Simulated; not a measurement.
# Bi on the Al site in AlP: how the atoms around it move

Bi on the Al site in AlP, a crystal with space group F4̄3m: neutral, in a supercell of 54 atoms. The atoms were relaxed with r²SCAN.

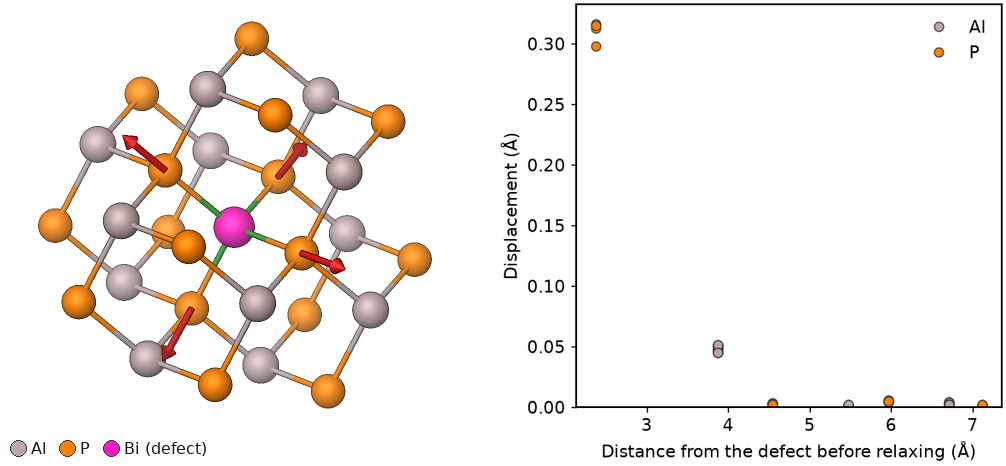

Left: the surroundings of the defect before relaxing, with arrows 5 times as long as the displacements. Right: how far each other atom moves.

The nearest neighbours of the Bi atom are four P. Their distance from it grows from 2.37 to 2.68 Å on average. The largest displacement of another atom is 0.32 Å; beyond 5.8 Å, half the shortest distance between a defect and its periodic image, no atom moves by more than 0.01 Å.

The run (relaxation of atoms, r2SCAN, Al26BiP27, 54 atoms, k-mesh 2×2×2, cutoff 500 eV) took 4.5 min on 4 threads of Arm Neoverse V1, shared host.
